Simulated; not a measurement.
# Zn vacancy in Li₂ZnCl₄: how the atoms around it move

A Zn vacancy in Li₂ZnCl₄, a crystal with space group Fd3̄m: charge state +1, in a supercell of 55 atoms whose total spin moment was set to 1 μB. The atoms were relaxed with PBEsol.

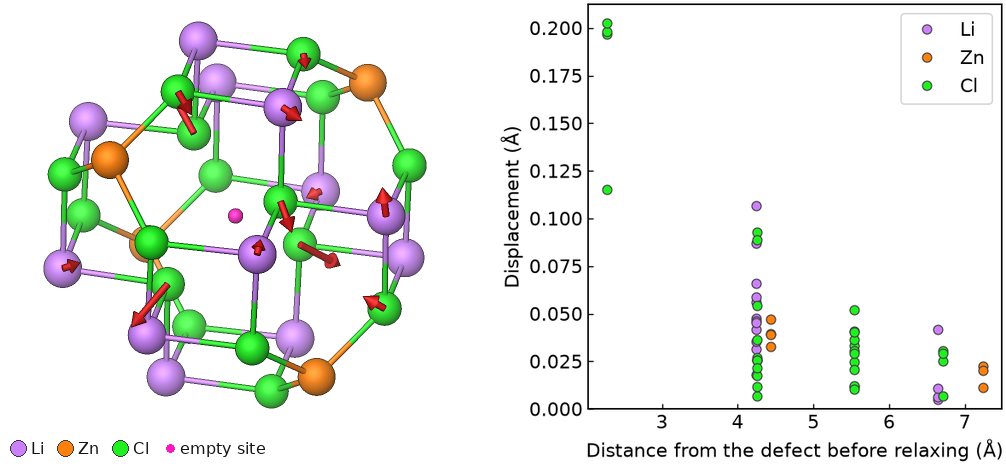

Left: the surroundings of the defect before relaxing, with arrows 7 times as long as the displacements. Right: how far each atom moves.

The nearest neighbours of the empty site are four Cl. Their distance from it grows from 2.27 to 2.43 Å on average. They don't all do so alike: afterwards they lie between 2.30 and 2.48 Å away. The largest displacement is 0.20 Å; beyond 5.1 Å, half the shortest distance between a defect and its periodic image, no atom moves by more than 0.06 Å.

Run time: 4.5 min on 4 threads of Arm Neoverse V1, shared host (relaxation of atoms, PBEsol, spin-polarised, Li16Zn7Cl32, 55 atoms, charge +1, k-mesh 1×1×1, cutoff 420 eV).
